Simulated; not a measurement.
**Geometry relaxation of W (part 1 of 2)**

System: W (slab, 3 atoms in the cell).
Method: DFT LDA, scalar-relativistic, plane waves, PAW, PAW set soft_1, no spin polarisation.

The structure derives from an entry of the Crystallography Open Database. The input holds or restrains some coordinates. Forces given for the steps count only the free coordinates. Figures and captions count atoms from 1; the log counts them from 0 in places.

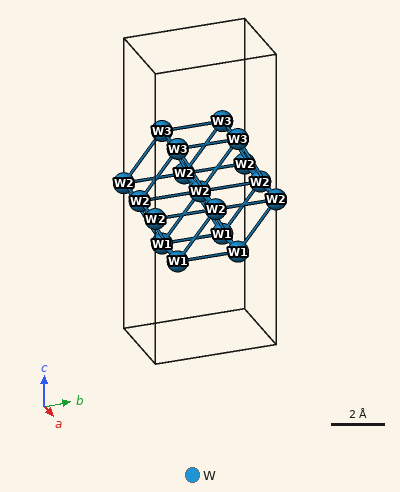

*The structure as given in the input (ball-and-stick view of the 2 × 2 repeat of the cell, with the vacuum cut short, seen slightly off an axis; atoms are numbered from 1 in the order of the input). An atom can appear more than once, as a periodic image.*

Near neighbours in the periodic cell (some may lie outside the picture): W has 6 W at 2.72 Å; W has 8 W at 2.72 Å.

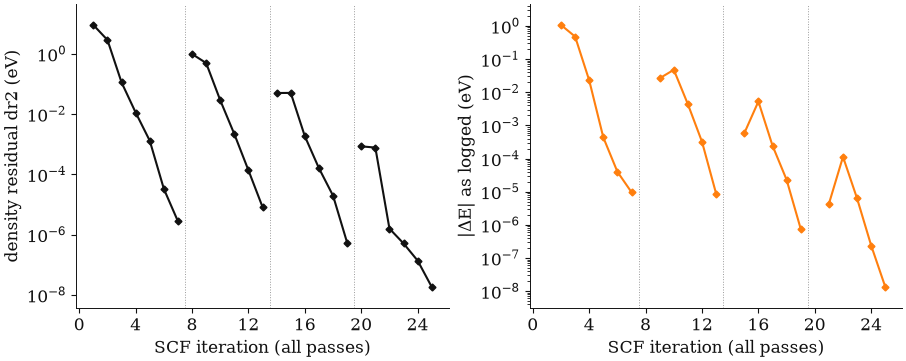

*Convergence of the self-consistent field: density residual dr2 and size of the energy change against the SCF iteration. The dotted lines part the SCF passes of the relaxation: geometry steps, rejected trials and re-solves on a re-selected basis.*

The passes take 7, 6, 6 and 6 iterations.

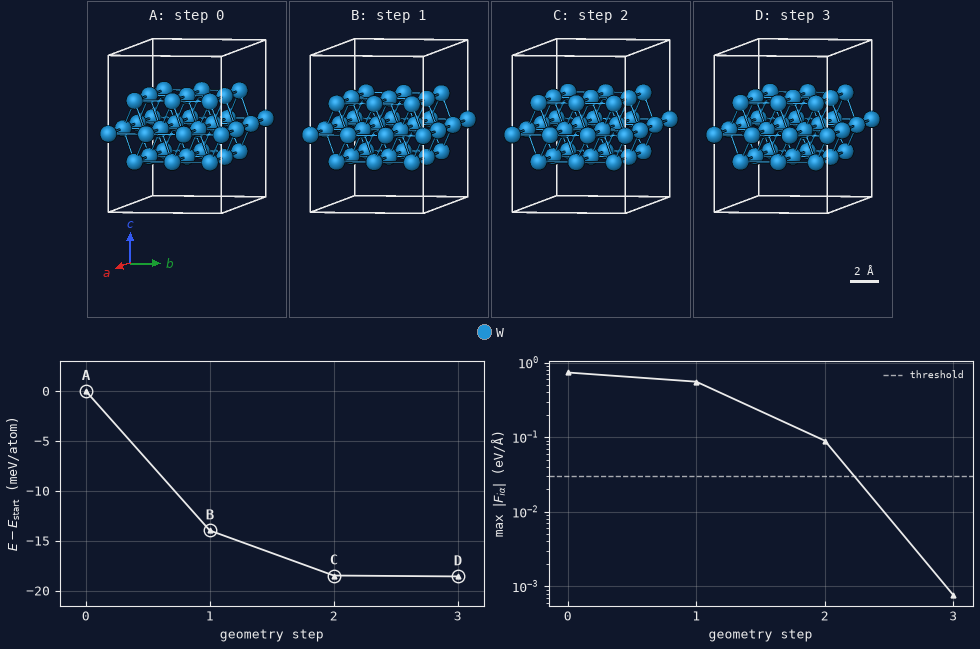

*Frames of the restrained relaxation (ball-and-stick view of the 3 × 3 repeat of the cell, with the vacuum cut short, seen slightly off an axis) above the curves, on which the letters mark them (the first geometry is step 0 here and step 1 in the log).*

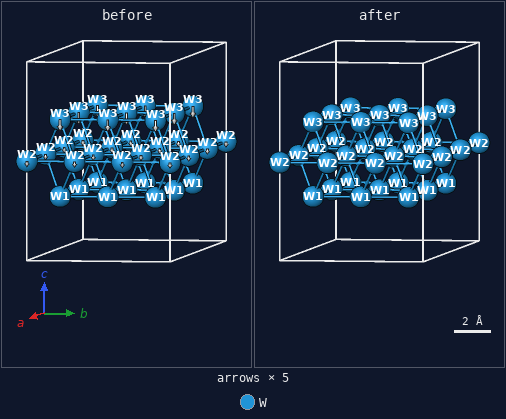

*Before (left) and after (right) the restrained relaxation, at one scale (ball-and-stick view of the 3 × 3 repeat of the cell, with the vacuum cut short, seen slightly off an axis). The white arrows give the displacements, magnified 5 times.*

The atom that moves furthest is W3 (0.14 Å). The lattice vectors keep their values. Among the contacts that change: W1–W2 2.716 → 2.657 Å. The energy falls by 18.6 meV per atom in 3 geometry steps. Largest force component: 0.74 eV/Å at the start, 0.00077 eV/Å at the end. (Atoms are counted from 1 in the order of the input.)

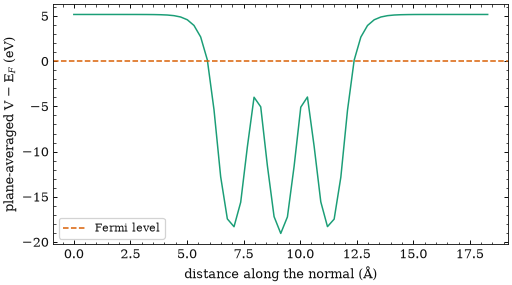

*Plane average of the electrostatic potential energy of an electron across the cell, from the Fermi level.*

The vacuum level lies 5.17 eV above the Fermi level.

The input that produced these results follows, with the program's output.

Input
```yaml
crystal:
  lattice:
    - [2.7159908188, 0.0, 0.0]
    - [-0.9053302729, 2.5606607008, 0.0]
    - [0.0, 0.0, 18.4351944348]
  atoms:
    - { symbol: W, position: [0.5, 0.5, 0.3797084986] }
    - { symbol: W, position: [0.0, 0.0, 0.5] }
    - { symbol: W, position: [0.5, 0.5, 0.6202915014] }
basis:
  ecutwfc: 420
kpoints:
  mp_grid: { grid: [11, 11, 1] }
hamiltonian:
  xc: lda
  pseudopotentials: { kind: paw, paw: { folder: soft_1 } }
scf:
  occupations: { method: gaussian, width: 0.1 }
output:
  forces: true
  eigenvalues: true
relax:
  adjacent_minimum: "off"
  f_tol: 0.03
  max_steps: 50
  constraints: [{ sites: [0] }]
efield:
  axis: 3
  dipole_correction: true
  ramp_width: 0.04
```

Run as:
```bash
dft run input.yaml --threads 4 --pin off --max-ram 12288MiB --backend cpu --events-out ev --progress --plain --runs-dir out
```

Log
```
Warning: [file] the record states the generating functional pbe (its physics header spells it `PBE`), which answers neither for hamiltonian.xc's functional nor for the lda family's — results may be inconsistent (PPs are generated against a specific XC)
Engine: dft, aarch64-unknown-linux-gnu
Pseudopotentials: kind: paw
Pseudopotential: W, paw, valence charge 14, recommended cutoff 420 eV (normal), [file]
Functional definition: SPW92
  exchange = slater_x
  correlation = pw_c
Crystal: 3 atoms, lattice volume = 128.212 Å³
Basis set: ecut = 420 eV, 2543 PW (Γ)
Bands: 26, of which v1, the nominal top of the filled ones, is band 21 counted from 1 (20 counted from 0)
Symmetry: 4 space group operations
k-points: 36 of 121
Non-local potential: W, projectors of the file, l = 0: 3, l = 1: 2, l = 2: 2, l = 3: 1
PAW form: soft (Blöchl's): semilocal exchange-correlation on the pseudo side does not see the compensation charge
PAW frozen core: W, regenerated for the run's functional, and the local potential with it (the file was generated under x = pbe(κ = 0.804, μ = 0.2195149727645171), c = pbe(β = 0.06672455060314922))
PAW one-centre angular grid: W, 590 points (default); XC on 64 Gauss nodes
Initial density: superposition of atomic densities (neutral atoms: chi_scale 0, normalization atom)
Initial wavefunctions: pseudopotential atomic-orbital guess
Functional: x = slater, c = lda
SCF iter   1: F=—  HF=-30390.315870 eV  |F-HF|=—  |Δ(HF+E_count)|=         —  Δρ=4.27e-2  dr2=9.04e0  ethr=3.10e-3  p=0.000 e·Å  D=2.60e-14 V/Å  ΔV_dip=-0.00 eV  dr2_dipole=1.11e-7  V_vac-E_F(+/−)=7.42/7.42 eV  ⟨swp⟩=7.9  Hψ=4975  notcnv=0
efield: sawtooth ramp at fractional position 0.9800 (placed from the atoms, in the widest stretch of the axis that holds none; the zero of the levels goes with the place), width 0.0400; the density the first Hamiltonian is built on has a dipole p = 0.000 e·Å; the dipole correction subtracts the counter field D = 2.60e-14 V/Å, which shifts the + side's vacuum level by -0.00 eV against the − side's; the planar-averaged density in the ramp window peaks in size at 9.3e-7 e/Å³
preconditioner: auto → LDOS  [metal: Δε(μ)=0.054 eV  Ē_g=5.117 eV  σ=0.100 eV  W_gap=0.30  n_scr=12 (ndim 8)  ℏωp=13.9 eV  f_vac=0.529  D(μ)=2.68/eV (n_scr^D=10)  β→1.0]
SCF iter   2: F=—  HF=-30389.249666 eV  |F-HF|=—  |Δ(HF+E_count)|=    1.07e0  Δρ=2.64e-2  dr2=2.87e0  ethr=3.10e-3  p=-0.000 e·Å  D=-4.37e-7 V/Å  ΔV_dip=0.00 eV  dr2_dipole=3.85e-8  V_vac-E_F(+/−)=4.88/4.88 eV  ⟨swp⟩=3.9  Hψ=2484  notcnv=0  defer=17
SCF iter   3: F=—  HF=-30388.771372 eV  |F-HF|=—  |Δ(HF+E_count)|=   4.78e-1  Δρ=5.77e-3  dr2=1.12e-1  ethr=3.10e-3  p=-0.000 e·Å  D=-3.01e-6 V/Å  ΔV_dip=0.00 eV  dr2_dipole=1.54e-8  V_vac-E_F(+/−)=5.57/5.57 eV  ⟨swp⟩=3.8  Hψ=2418  notcnv=1  defer=14
SCF iter   4: F=—  HF=-30388.748565 eV  |F-HF|=—  |Δ(HF+E_count)|=   2.28e-2  Δρ=1.75e-3  dr2=1.12e-2  ethr=2.67e-4  p=0.000 e·Å  D=1.41e-6 V/Å  ΔV_dip=-0.00 eV  dr2_dipole=2.29e-10  V_vac-E_F(+/−)=5.34/5.34 eV  ⟨swp⟩=2.3  Hψ=1541  notcnv=0  defer=14
SCF iter   5: F=—  HF=-30388.748131 eV  |F-HF|=—  |Δ(HF+E_count)|=   4.34e-4  Δρ=6.16e-4  dr2=1.30e-3  ethr=2.67e-5  p=0.000 e·Å  D=3.24e-7 V/Å  ΔV_dip=-0.00 eV  dr2_dipole=4.99e-12  V_vac-E_F(+/−)=5.25/5.25 eV  ⟨swp⟩=2.5  Hψ=1361  notcnv=0  defer=14
SCF iter   6: F=—  HF=-30388.748091 eV  |F-HF|=—  |Δ(HF+E_count)|=   3.99e-5  Δρ=1.73e-4  dr2=3.27e-5  ethr=3.10e-6  p=0.000 e·Å  D=4.82e-7 V/Å  ΔV_dip=-0.00 eV  dr2_dipole=1.77e-13  V_vac-E_F(+/−)=5.23/5.23 eV  ⟨swp⟩=2.2  Hψ=1228  notcnv=0  defer=14
SCF iter   7: F=-30388.748100 eV  HF=-30388.748100 eV  |F-HF|=1.67e-8  |Δ(HF+E_count)|=   9.65e-6  Δρ=4.62e-5  dr2=2.74e-6  ethr=5.36e-8  p=-0.000 e·Å  D=-1.87e-8 V/Å  ΔV_dip=0.00 eV  dr2_dipole=5.29e-14  V_vac-E_F(+/−)=5.22/5.22 eV  ⟨swp⟩=10.7  Hψ=4780  notcnv=0
SCF 1 converged in 7 iterations: F = -30388.748100 eV  dr2 = 2.74e-6
  greatest PAW one-centre occupation: 0.999 electrons in one spin orbital (limit 2), on the W atom at site 1 (counted from 0), in its partial waves of l = 0
relax step   1: F+E_penalty+E_count = -30388.74810048 eV  Δ(F+E_penalty+E_count) = +0.000e0 eV  max|allowed force component| = 7.360e-1 eV/Å  Δτ_max = 0.0000 Å  (7 SCF iters, dr2 threshold 2.25e-5 eV, accepted)
Initial density: handed on by an earlier stage of this run
Initial wavefunctions: those handed on with the density
iter 1 solved again at ethr=2.36e-3 eV; its pass at ethr=3.10e-3 eV (dr2=9.92e-1 eV) is discarded
SCF iter   1: F=—  HF=-30388.868738 eV  |F-HF|=—  |Δ(HF+E_count)|=         —  Δρ=1.31e-2  dr2=9.84e-1  ethr=2.36e-3  p=0.000 e·Å  D=4.59e-8 V/Å  ΔV_dip=-0.00 eV  dr2_dipole=2.13e-1  V_vac-E_F(+/−)=5.26/5.26 eV  ⟨swp⟩=1.4  Hψ=4350  notcnv=0  defer=10
efield: sawtooth ramp at fractional position 0.9800 (handed on by an earlier solve), width 0.0400; the density the first Hamiltonian is built on has a dipole p = 0.000 e·Å; the dipole correction subtracts the counter field D = 4.59e-8 V/Å, which shifts the + side's vacuum level by -0.00 eV against the − side's; the planar-averaged density in the ramp window peaks in size at 2.3e-6 e/Å³
preconditioner: auto → LDOS  [metal: Δε(μ)=0.073 eV  Ē_g=4.899 eV  σ=0.100 eV  W_gap=0.37  n_scr=12 (ndim 8)  ℏωp=13.9 eV  f_vac=0.548  D(μ)=2.32/eV (n_scr^D=10)  β→1.0]
SCF iter   2: F=—  HF=-30388.842250 eV  |F-HF|=—  |Δ(HF+E_count)|=   2.65e-2  Δρ=7.87e-3  dr2=4.93e-1  ethr=2.34e-3  p=0.012 e·Å  D=1.76e-2 V/Å  ΔV_dip=-0.32 eV  dr2_dipole=5.78e-4  V_vac-E_F(+/−)=4.85/5.17 eV  ⟨swp⟩=2.6  Hψ=1576  notcnv=0  defer=10
SCF iter   3: F=—  HF=-30388.794656 eV  |F-HF|=—  |Δ(HF+E_count)|=   4.76e-2  Δρ=2.17e-3  dr2=2.86e-2  ethr=1.17e-3  p=0.004 e·Å  D=5.61e-3 V/Å  ΔV_dip=-0.10 eV  dr2_dipole=4.25e-3  V_vac-E_F(+/−)=5.10/5.20 eV  ⟨swp⟩=2.5  Hψ=1731  notcnv=0  defer=15
SCF iter   4: F=—  HF=-30388.790320 eV  |F-HF|=—  |Δ(HF+E_count)|=   4.34e-3  Δρ=6.58e-4  dr2=2.15e-3  ethr=6.81e-5  p=0.004 e·Å  D=6.00e-3 V/Å  ΔV_dip=-0.11 eV  dr2_dipole=1.03e-5  V_vac-E_F(+/−)=5.09/5.20 eV  ⟨swp⟩=3.2  Hψ=1693  notcnv=0  defer=15
SCF iter   5: F=—  HF=-30388.790000 eV  |F-HF|=—  |Δ(HF+E_count)|=   3.21e-4  Δρ=2.13e-4  dr2=1.35e-4  ethr=5.13e-6  p=0.003 e·Å  D=4.85e-3 V/Å  ΔV_dip=-0.09 eV  dr2_dipole=1.39e-6  V_vac-E_F(+/−)=5.10/5.19 eV  ⟨swp⟩=2.6  Hψ=1411  notcnv=0  defer=15
SCF iter   6: F=-30388.790007 eV  HF=-30388.790008 eV  |F-HF|=1.01e-6  |Δ(HF+E_count)|=   8.75e-6  Δρ=6.64e-5  dr2=8.19e-6  ethr=8.06e-8  p=0.003 e·Å  D=4.29e-3 V/Å  ΔV_dip=-0.08 eV  dr2_dipole=6.84e-7  V_vac-E_F(+/−)=5.11/5.19 eV  ⟨swp⟩=8.8  Hψ=5164  notcnv=0
SCF 2 converged in 6 iterations: F = -30388.790007 eV  dr2 = 8.19e-6
relax step   2: F+E_penalty+E_count = -30388.79000745 eV  Δ(F+E_penalty+E_count) = -4.191e-2 eV  max|allowed force component| = 5.543e-1 eV/Å  Δτ_max = 0.1984 Å  (6 SCF iters, dr2 threshold 3.39e-5 eV, accepted)
```

The LDA relaxation behind this (3 atoms in its input) needed 23 s of wall time on 4 threads of Arm Neoverse N1, with a peak memory of 0.42 GiB. The host was shared, and the program was a development build.
